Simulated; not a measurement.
# FePt (Tetraferroplatinum): parallel and opposed starts

Aim: find out whether FePt (Tetraferroplatinum) carries moments, and which collinear order costs least.

Program: an electronic-structure code. Level of theory: PBE; plane-wave spin-polarised DFT, collinear, PAW, self-consistent single point; PAW set soft_1. Results are calculated unless marked as measured.

## 1. The starting structure

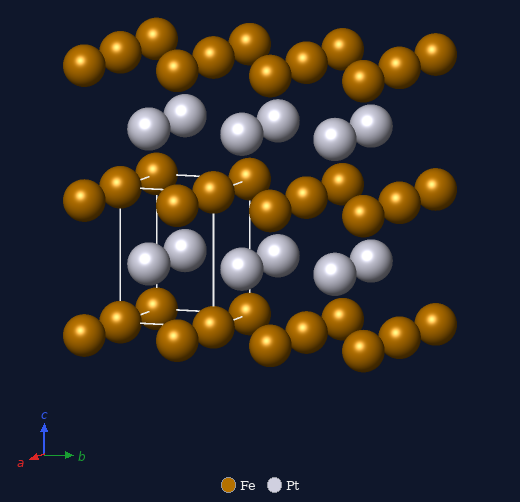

The starting structure, seen slightly off an axis (iron orange, platinum light grey). 2×3×2 cells are drawn. Some periodic images of atoms are drawn too.

As a file:

```cif
data_structure
_symmetry_space_group_name_H-M 'P4/mmm'
_symmetry_Int_Tables_number 123
_cell_length_a 2.7235
_cell_length_b 2.7235
_cell_length_c 3.7200
_cell_angle_alpha 90.000
_cell_angle_beta 90.000
_cell_angle_gamma 90.000
_cell_volume 27.59
loop_
_atom_site_label
_atom_site_type_symbol
_atom_site_symmetry_multiplicity
_atom_site_Wyckoff_symbol
_atom_site_fract_x
_atom_site_fract_y
_atom_site_fract_z
_atom_site_occupancy
Fe1 Fe 1 a 0.00000 0.00000 0.00000 1
Pt1 Pt 1 d 0.50000 0.50000 0.50000 1
```

## 2. Start 1: ferro +

The first start has every moment pointing the same way.

input.yaml reads:

```yaml
crystal:
  lattice:
    - [2.7235, 0.0, 0.0]
    - [0.0, 2.7235, 0.0]
    - [0.0, 0.0, 3.72]
  atoms:
    - { symbol: Fe, position: [0.0, 0.0, 0.0], spin: 2.8 }
    - { symbol: Pt, position: [0.5, 0.5, 0.5] }
magnetization:
  spin_polarized: true
kpoints:
  mp_grid: { grid: [12, 12, 12] }
hamiltonian:
  xc: pbe
  pseudopotentials: { kind: paw, paw: { folder: soft_1 } }
scf:
  occupations: { method: fermi_dirac, width: 0.05 }
  lower_state_search: "off"
checkpoint:
  write: ground.run
  compress: false
  write_wavefunctions: false
  write_every: 100000
```

Launch:

```sh
$ dft run input.yaml --threads 4 --pin off --max-ram 8192MiB --backend cpu --events-out ev --progress --plain --runs-dir out
```

Numbers of over 12 decimals in the logs are rounded to 6 here.

The log of the run:

```text
Engine: dft, aarch64-unknown-linux-gnu
Pseudopotentials: kind: paw
Pseudopotential: Fe, paw, valence charge 16, recommended cutoff 420 eV (normal), soft_1/Fe.paw
Pseudopotential: Pt, paw, valence charge 18, recommended cutoff 420 eV (normal), soft_1/Pt.paw
Functional definition: PBE
  parameter kappa = 0.804
  parameter beta = 0.066725
  exchange = pbe_x(kappa = kappa, mu = beta*pi^2/3)
  correlation = pbe_c(beta = beta)
Crystal: 2 atoms, lattice volume = 27.593 Å³
Basis set: ecut = 420 eV, 545 PW (Γ)
Bands: 23, of which v1, the nominal top of the filled ones, is band 17 counted from 1 (16 counted from 0)
Symmetry: 16 space group operations
Space group: P4/mmm (ITA 123), of the structure as read, at distance tolerance 3.0e-5 Å
Magnetic group: BNS 123.339 (UNI 999), of the structure as read, at distance tolerance 3.0e-5 Å
k-points: 196 of 1728
Non-local potential: Fe, projectors of the file, l = 0: 3, l = 1: 2, l = 2: 3, l = 3: 1
Non-local potential: Pt, projectors of the file, l = 0: 3, l = 1: 2, l = 2: 2, l = 3: 1
PAW form: soft (Blöchl's): semilocal exchange-correlation on the pseudo side does not see the compensation charge
PAW one-centre angular grid: Fe, 590 points (default); XC on 64 Gauss nodes
PAW one-centre angular grid: Pt, 590 points (default); XC on 64 Gauss nodes
Initial density: superposition of atomic densities (chi_scale 0.1, normalization cell)
Starting moments: Σ|m| = 2.8 μB on 1 of 2 sites
Initial wavefunctions: pseudopotential atomic-orbital guess
Functional: x = pbe(κ = 0.804, μ = 0.219515), c = pbe(β = 0.066725)
SCF iter   1: F=—  HF=-17007.922976 eV  |F-HF|=—  |Δ(HF+E_count)|=         —  Δρ=2.14e-1 (↑9.13e-2 ↓2.14e-1)  dr2=3.50e1  dr2_m=1.80e0  M=1.599 μB ∫|m|=1.668 μB  β_m=0.30  ethr=3.10e-3  ⟨swp⟩=4.3  Hψ=33537  notcnv=0
preconditioner: auto → none  [metal: Δε(μ)=0.008 eV  Ē_g=9.388 eV  σ=0.050 eV  W_gap=0.04  n_scr=6 (ndim 8)  ℏωp=30.0 eV  f_vac=0.000  D(μ)=2.88/eV (n_scr^D=36)  sad-step TF]
SCF iter   2: F=—  HF=-17006.497859 eV  |F-HF|=—  |Δ(HF+E_count)|=    1.43e0  Δρ=1.13e-1 (↑7.42e-2 ↓1.13e-1)  dr2=7.09e0  dr2_m=2.13e-1  M=2.976 μB ∫|m|=3.007 μB  β_m=1.00  ethr=3.10e-3  ⟨swp⟩=3.0  Hψ=22282  notcnv=0  defer=152
SCF iter   3: F=—  HF=-17005.480664 eV  |F-HF|=—  |Δ(HF+E_count)|=    1.02e0  Δρ=3.93e-2 (↑1.58e-2 ↓3.93e-2)  dr2=3.08e-1  dr2_m=1.25e-1  M=3.188 μB ∫|m|=3.281 μB  β_m=1.00  ethr=3.10e-3  ⟨swp⟩=2.8  Hψ=20703  notcnv=0  defer=231
SCF iter   4: F=—  HF=-17005.476665 eV  |F-HF|=—  |Δ(HF+E_count)|=   4.00e-3  Δρ=1.17e-2 (↑8.61e-3 ↓1.17e-2)  dr2=4.78e-2  dr2_m=5.40e-3  M=3.219 μB ∫|m|=3.343 μB  β_m=1.00  ethr=9.05e-4  ⟨swp⟩=2.0  Hψ=13660  notcnv=0  defer=229
SCF iter   5: F=—  HF=-17005.554299 eV  |F-HF|=—  |Δ(HF+E_count)|=   7.76e-2  Δρ=2.86e-3 (↑1.97e-3 ↓2.86e-3)  dr2=1.73e-3  dr2_m=8.84e-4  M=3.229 μB ∫|m|=3.369 μB  β_m=0.30  ethr=1.40e-4  ⟨swp⟩=2.5  Hψ=14760  notcnv=0  defer=231
Mixer restart at iter 5: flushing history
spin-set hold released at iteration 5 (site moments contracting): the magnetisation degrees of freedom join the quasi-Newton model from the next iteration; the mixer history was flushed
SCF iter   6: F=—  HF=-17005.601604 eV  |F-HF|=—  |Δ(HF+E_count)|=   4.73e-2  Δρ=4.09e-3 (↑2.74e-3 ↓4.09e-3)  dr2=1.95e-3  dr2_m=2.68e-3  M=3.252 μB ∫|m|=3.396 μB  β_m=0.63  ethr=5.10e-6  ⟨swp⟩=2.0  Hψ=16004  notcnv=0  defer=230
SCF iter   7: F=—  HF=-17005.695854 eV  |F-HF|=—  |Δ(HF+E_count)|=   9.43e-2  Δρ=2.21e-2 (↑1.25e-2 ↓2.21e-2)  dr2=4.44e-1  dr2_m=7.54e-3  M=3.203 μB ∫|m|=3.372 μB  β_m=0.39  ethr=5.10e-6  ⟨swp⟩=2.9  Hψ=19485  notcnv=0  defer=230  recentre
SCF iter   8: F=—  HF=-17005.653483 eV  |F-HF|=—  |Δ(HF+E_count)|=   4.24e-2  Δρ=6.81e-3 (↑2.22e-3 ↓6.81e-3)  dr2=9.85e-3  dr2_m=4.62e-3  M=3.312 μB ∫|m|=3.472 μB  β_m=0.45  ethr=5.10e-6  ⟨swp⟩=2.1  Hψ=20908  notcnv=0  defer=243
SCF iter   9: F=—  HF=-17005.653175 eV  |F-HF|=—  |Δ(HF+E_count)|=   3.08e-4  Δρ=1.80e-3 (↑1.69e-3 ↓1.80e-3)  dr2=5.02e-4  dr2_m=7.08e-4  M=3.306 μB ∫|m|=3.471 μB  β_m=0.46  ethr=5.10e-6  ⟨swp⟩=2.1  Hψ=14260  notcnv=0  defer=243
SCF iter  10: F=—  HF=-17005.653244 eV  |F-HF|=—  |Δ(HF+E_count)|=   6.89e-5  Δρ=3.12e-4 (↑1.33e-4 ↓3.12e-4)  dr2=1.89e-5  dr2_m=1.13e-5  M=3.307 μB ∫|m|=3.473 μB  β_m=0.55  ethr=1.48e-6  ⟨swp⟩=2.0  Hψ=11941  notcnv=0  defer=243
SCF iter  11: F=—  HF=-17005.653248 eV  |F-HF|=—  |Δ(HF+E_count)|=   3.94e-6  Δρ=5.29e-5 (↑3.65e-5 ↓5.29e-5)  dr2=1.16e-6  dr2_m=3.09e-7  M=3.307 μB ∫|m|=3.474 μB  β_m=0.63  ethr=5.57e-8  ⟨swp⟩=1.7  Hψ=12059  notcnv=0  defer=243
SCF iter  12: F=—  HF=-17005.653248 eV  |F-HF|=—  |Δ(HF+E_count)|=   3.08e-7  Δρ=2.29e-5 (↑1.21e-5 ↓2.29e-5)  dr2=1.45e-7  dr2_m=5.34e-8  M=3.307 μB ∫|m|=3.474 μB  β_m=0.73  ethr=3.41e-9  ⟨swp⟩=1.2  Hψ=9096  notcnv=0  defer=243
SCF iter  13: F=-17005.653248 eV  HF=-17005.653248 eV  |F-HF|=4.46e-9  |Δ(HF+E_count)|=   5.00e-8  Δρ=4.79e-6 (↑2.81e-6 ↓4.79e-6)  dr2=7.87e-9  dr2_m=2.24e-9  M=3.306 μB ∫|m|=3.474 μB  ethr=2.94e-10  ⟨swp⟩=2.1  Hψ=17279  notcnv=0
SCF 1 converged in 13 iterations: F = -17005.653248 eV  dr2 = 7.87e-9
  greatest PAW one-centre occupation: 1.001 electrons in one spin orbital (limit 2), on the Fe atom at site 0 (counted from 0), in its partial waves of l = 1
SCF converged after 13 iterations
Magnetization: 3.3065 μB (18.6532 up, 15.3468 down)
Absolute magnetization: 3.4746 μB (∫|ρ↑−ρ↓|, with the PAW one-centre terms)
Spin contamination: 0.0858 ħ² per cell (⟨S²⟩ above its minimum at these occupations)
Per-site moments (μB) at R_I (Å): [(2.969226, 1.104416), (0.397981, 1.104416)]
Free energy (F): -17005.653248 eV
Harris-Foulkes:  -17005.653248 eV  (|F-HF|=4.46e-9)
Internal energy: -17005.641176 eV  (E = F + TS)
E sigma→0 (E₀):  -17005.647212 eV
Entropy (-TS):   -0.012073 eV (-6.036 meV/atom)
Fermi energy:    20.510223 eV
--- Per-component energies (eV) ---
  E_band       = -369.179821
  E_kinetic    = 923.893535
  E_local      = -3659.531829  (includes V_loc(G=0)·N_el)
  E_nonlocal   = 495.538086
  E_hartree    = 1463.902016
  E_xc         = -342.477733
  E_vxc        = -412.843792  (∫ρ·V_xc dr)
  E_paw        = -10866.790906  (= ΣΔE_a)
  E_vpaw       = -644.037084  (= ΣTr[D̂ρ^β])
  E_aug_tail   = 0.000095  (compensation charges beyond the density's cutoff)
  E_ewald      = -5020.174440
  E_smearing   = -0.012073  (= −TS)
  E_closure    = 0.000000  (closes the sum)
  Σ components = -17005.653248   (vs F -17005.653248, Δ=0.00e0)
```

The job ended after 4.9 s (4 threads of Arm Neoverse V1, shared host; peak memory 0.44 GiB; 18 s of CPU time).

Site moment by atom:

```csv
atom,site moment (μB)
Fe1,2.97
Pt2,0.40
```

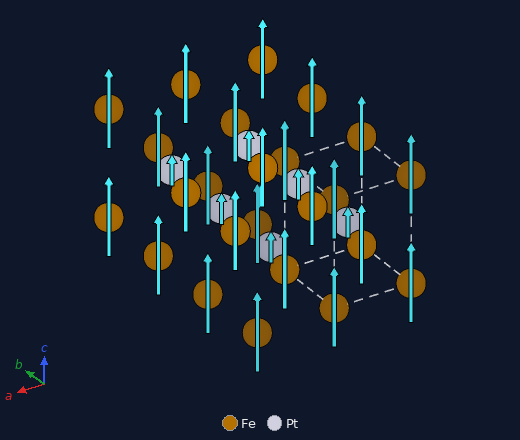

Site moment as arrows, the longest 2.97 μB. Up and down stand for the sign. Arrows give size and sign along the axis of quantisation, drawn up and down the page. Each arrow also spans its atom, so small moments look longer than they are. 2×3×1 cells are drawn. Some periodic images of atoms are drawn too.

The run ends ferromagnetic, with moments up to 2.97 μB.

## 3. Order 2, typed as antiferro q=(0,1/2,0) +−

Wavevectors q are in fractions of the reciprocal vectors of the first cell as typed.

Opposed moments come next; the k mesh has the same density, so that energies compare.

The cell is doubled to 4 atoms to hold this order.

input.yaml, the sections that differ from step 2:

```yaml
crystal:
  lattice:
    - [2.7235, 0.0, 0.0]
    - [0.0, 5.447, 0.0]
    - [0.0, 0.0, 3.72]
  atoms:
    - { symbol: Fe, position: [0.0, 0.0, 0.0], spin: 2.8 }
    - { symbol: Fe, position: [0.0, 0.5, 0.0], spin: -2.8 }
    - { symbol: Pt, position: [0.5, 0.25, 0.5] }
    - { symbol: Pt, position: [0.5, 0.75, 0.5] }
kpoints:
  mp_grid: { grid: [12, 6, 12] }
# magnetization, hamiltonian, scf, checkpoint: as in step 2
```

The log of the run:

```text
[...]
Crystal: 4 atoms, lattice volume = 55.186 Å³
Basis set: ecut = 420 eV, 1083 PW (Γ)
Bands: 45, of which v1, the nominal top of the filled ones, is band 34 counted from 1 (33 counted from 0)
Symmetry: 8 space group operations
[...]
k-points: 196 of 864
[...]
Starting moments: Σ|m| = 5.6 μB on 2 of 4 sites
Starting magnetic order: antiferromagnet; a translation exchanges its spin sublattices: spin-degenerate at every k-point
[...]
SCF iter   1: F=—  HF=-34015.928852 eV  |F-HF|=—  |Δ(HF+E_count)|=         —  Δρ=1.60e-1 (↑1.60e-1 ↓1.60e-1)  dr2=6.74e1  dr2_m=3.19e0  M=0.000 μB ∫|m|=3.259 μB  β_m=0.30  ethr=3.10e-3  ⟨swp⟩=5.4  Hψ=29303  notcnv=0  defer=57
[...]
spin=Collinear: Kerker preconditioning applied to the charge; magnetization (m = ρ↑ − ρ↓) channel mixes plain (no charge-response kernel on spin).
SCF iter   2: F=—  HF=-34013.096242 eV  |F-HF|=—  |Δ(HF+E_count)|=    2.83e0  Δρ=9.59e-2 (↑9.59e-2 ↓9.59e-2)  dr2=1.45e1  dr2_m=3.71e-1  M=0.000 μB ∫|m|=5.668 μB  β_m=1.00  ethr=3.10e-3  ⟨swp⟩=3.0  Hψ=19739  notcnv=0  defer=484
[...]
SCF iter  15: F=—  HF=-34011.268434 eV  |F-HF|=—  |Δ(HF+E_count)|=   6.94e-4  Δρ=4.42e-4 (↑4.42e-4 ↓4.42e-4)  dr2=5.68e-4  dr2_m=3.70e-6  M=0.000 μB ∫|m|=6.186 μB  β_m=0.30  ethr=6.16e-8  ⟨swp⟩=2.0  Hψ=14659  notcnv=0  defer=489
[...]
spin-set hold released at iteration 15 (site moments' squared step at or under half its running peak, from the soft ceiling on): the magnetisation degrees of freedom join the quasi-Newton model from the next iteration; the mixer history was flushed
SCF iter  16: F=—  HF=-34011.268897 eV  |F-HF|=—  |Δ(HF+E_count)|=   4.63e-4  Δρ=3.65e-4 (↑3.65e-4 ↓3.65e-4)  dr2=3.16e-5  dr2_m=5.47e-5  M=0.000 μB ∫|m|=6.196 μB  β_m=0.63  ethr=6.16e-8  ⟨swp⟩=2.0  Hψ=14937  notcnv=0  defer=489
[...]
SCF iter  23: F=-34011.269529 eV  HF=-34011.269529 eV  |F-HF|=8.47e-9  |Δ(HF+E_count)|=  8.00e-11  Δρ=2.13e-6 (↑2.13e-6 ↓2.13e-6)  dr2=8.75e-9  dr2_m=6.10e-10  M=0.000 μB ∫|m|=6.213 μB  ethr=3.76e-11  ⟨swp⟩=1.0  Hψ=18013  notcnv=0
SCF 1 converged in 23 iterations: F = -34011.269529 eV  dr2 = 8.75e-9
[...]
SCF converged after 23 iterations
an eigenvalue changed by more than its tolerance at an iteration that met the thresholds in force, so the SCF went on 1 time: the last check found none over its tolerance
Magnetization: 0.0000 μB (34.0000 up, 34.0000 down)
Absolute magnetization: 6.2314 μB (∫|ρ↑−ρ↓|, with the PAW one-centre terms)
[...]
Per-site moments (μB) at R_I (Å): [(2.927083, 1.104416), (-2.927083, 1.104416), (-5.856263970062217e-17, 1.104416), (7.003190056589e-17, 1.104416)]
Free energy (F): -34011.269529 eV
[...]
Internal energy: -34011.237987 eV  (E = F + TS)
E sigma→0 (E₀):  -34011.253758 eV
Entropy (-TS):   -0.031542 eV (-7.886 meV/atom)
Fermi energy:    20.719560 eV
[...]
```

Wall time 17 s (4 threads); peak memory 0.77 GiB.

Site moment by atom:

```csv
atom,site moment (μB)
Fe1,2.93
Fe2,-2.93
Pt3,0.00
Pt4,0.00
```

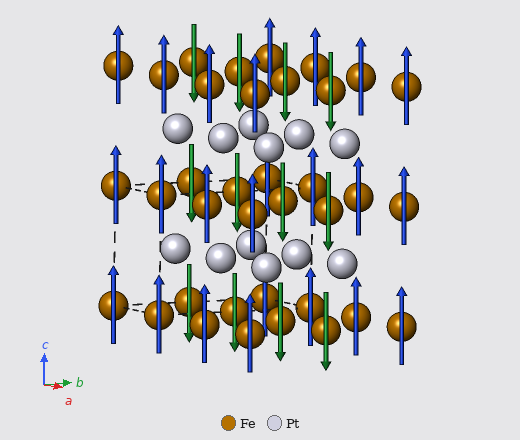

Site moment as arrows, the longest 2.93 μB. Up and down stand for the sign. Arrows give size and sign along the axis of quantisation, drawn up and down the page. The two directions have two colours. 3×1×2 cells are drawn. Some periodic images of atoms are drawn too.

The run ends antiferromagnetic, with moments up to 2.93 μB, 9.24 meV an atom above the first run in free energy.

## 4. Run 3 (antiferro q=(0,0,1/2) +−)

A self-consistent run from these starting moments shows which magnetic state they lead to.

This order needs a doubled cell of 4 atoms.

This run holds the same structure in another cell (b 5.447 → 2.724 Å, c 3.720 → 7.440 Å).

input.yaml, the sections that differ from step 3:

```yaml
crystal:
  lattice:
    - [2.7235, 0.0, 0.0]
    - [0.0, 2.7235, 0.0]
    - [0.0, 0.0, 7.44]
  atoms:
    - { symbol: Fe, position: [0.0, 0.0, 0.0], spin: 2.8 }
    - { symbol: Fe, position: [0.0, 0.0, 0.5], spin: -2.8 }
    - { symbol: Pt, position: [0.5, 0.5, 0.25] }
    - { symbol: Pt, position: [0.5, 0.5, 0.75] }
kpoints:
  mp_grid: { grid: [12, 12, 6] }
# magnetization, hamiltonian, scf, checkpoint: as in step 3
```

The log of the run:

```text
[...]
Crystal: 4 atoms, lattice volume = 55.186 Å³
Basis set: ecut = 420 eV, 1093 PW (Γ)
Bands: 45, of which v1, the nominal top of the filled ones, is band 34 counted from 1 (33 counted from 0)
Symmetry: 16 space group operations
[...]
k-points: 112 of 864
[...]
Starting moments: Σ|m| = 5.6 μB on 2 of 4 sites
[...]
Absolute magnetization: 6.3264 μB (∫|ρ↑−ρ↓|, with the PAW one-centre terms)
[...]
Per-site moments (μB) at R_I (Å): [(2.963292, 1.104416), (-2.963292, 1.104416), (6.336720630974983e-16, 1.104416), (-6.116203135757008e-16, 1.104416)]
Free energy (F): -34011.304037 eV
[...]
Internal energy: -34011.276953 eV  (E = F + TS)
E sigma→0 (E₀):  -34011.290495 eV
Entropy (-TS):   -0.027083 eV (-6.771 meV/atom)
Fermi energy:    20.591488 eV
[...]
[key lines of the parts left out:]
SCF converged after 18 iterations
Magnetization: 0.0000 μB (34.0000 up, 34.0000 down)
```

The job ended after 7.2 s (4 threads; peak memory 0.58 GiB; 28 s of CPU time).

Site moment by atom:

```csv
atom,site moment (μB)
Fe1,2.96
Fe2,-2.96
Pt3,0.00
Pt4,0.00
```

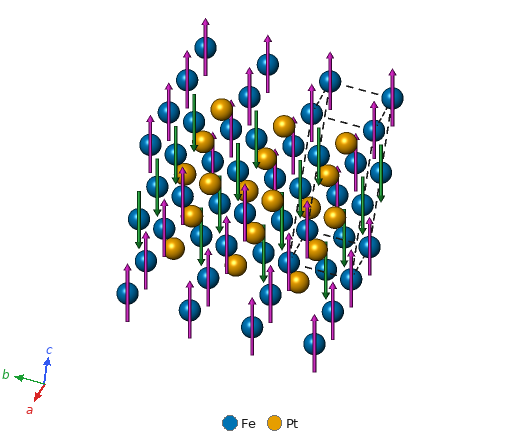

Site moment as arrows, the longest 2.96 μB. Up and down stand for the sign. Arrows give size and sign along the axis of quantisation, drawn up and down the page. The two directions have two colours. 3×3×1 cells are drawn. Some periodic images of atoms are drawn too.

The run ends antiferromagnetic, with moments up to 2.96 μB, 0.615 meV an atom above the first run in free energy.

## 5. Start 4: antiferro q=(0,1/2,1/2) +−

A self-consistent run from these starting moments shows which magnetic state they lead to.

This order needs a doubled cell of 4 atoms.

This run holds the same structure in another cell (b 2.724 → 5.447 Å, c 7.440 → 4.610 Å, α 90.0 → 53.8°).

input.yaml, the sections that differ from step 4:

```yaml
crystal:
  lattice:
    - [2.7235, 0.0, 0.0]
    - [0.0, 5.447, 0.0]
    - [0.0, 2.7235, 3.72]
  atoms:
    - { symbol: Fe, position: [0.0, 0.0, 0.0], spin: 2.8 }
    - { symbol: Fe, position: [0.0, 0.5, 0.0], spin: -2.8 }
    - { symbol: Pt, position: [0.5, 0.0, 0.5] }
    - { symbol: Pt, position: [0.5, 0.5, 0.5] }
kpoints:
  mp_grid: { grid: [12, 6, 12] }
# magnetization, hamiltonian, scf, checkpoint: as in step 4
```

The log of the run:

```text
[...]
Crystal: 4 atoms, lattice volume = 55.186 Å³
Basis set: ecut = 420 eV, 1081 PW (Γ)
Bands: 45, of which v1, the nominal top of the filled ones, is band 34 counted from 1 (33 counted from 0)
Symmetry: 8 space group operations
[...]
k-points: 175 of 864
[...]
Starting moments: Σ|m| = 5.6 μB on 2 of 4 sites
[...]
Absolute magnetization: 6.1815 μB (∫|ρ↑−ρ↓|, with the PAW one-centre terms)
[...]
Per-site moments (μB) at R_I (Å): [(2.937338, 1.104416), (-2.937338, 1.104416), (3.742506986099716e-16, 1.104416), (-3.742506986099716e-16, 1.104416)]
Free energy (F): -34010.903983 eV
[...]
Internal energy: -34010.863728 eV  (E = F + TS)
E sigma→0 (E₀):  -34010.883856 eV
Entropy (-TS):   -0.040256 eV (-10.064 meV/atom)
Fermi energy:    20.643613 eV
[...]
[key lines of the parts left out:]
SCF converged after 18 iterations
Magnetization: 0.0000 μB (34.0000 up, 34.0000 down)
```

It took 12 s on 4 threads; peak memory 0.73 GiB; 46 s of CPU time.

The run ends antiferromagnetic, with moments up to 2.94 μB, 101 meV an atom above the first run in free energy.

(Continued in part 2 of 2.)

[Logs and program files are shortened in this print: banners, set-up blocks, solver, clock and traceback lines can be left out without a mark of their own.]

[Logs are printed without paths, hosts, clocks, repeated set-up lines and the standing remarks that a program may print on its own settings, such as how far it seeks lower states.]

[Hosts, paths, dates, database ids (printed as entryN), source tags and the programs' standing remarks are cut or masked in the printed files.]

[Where a cell is said to come from a database of computed structures, the database is the Materials Project.]
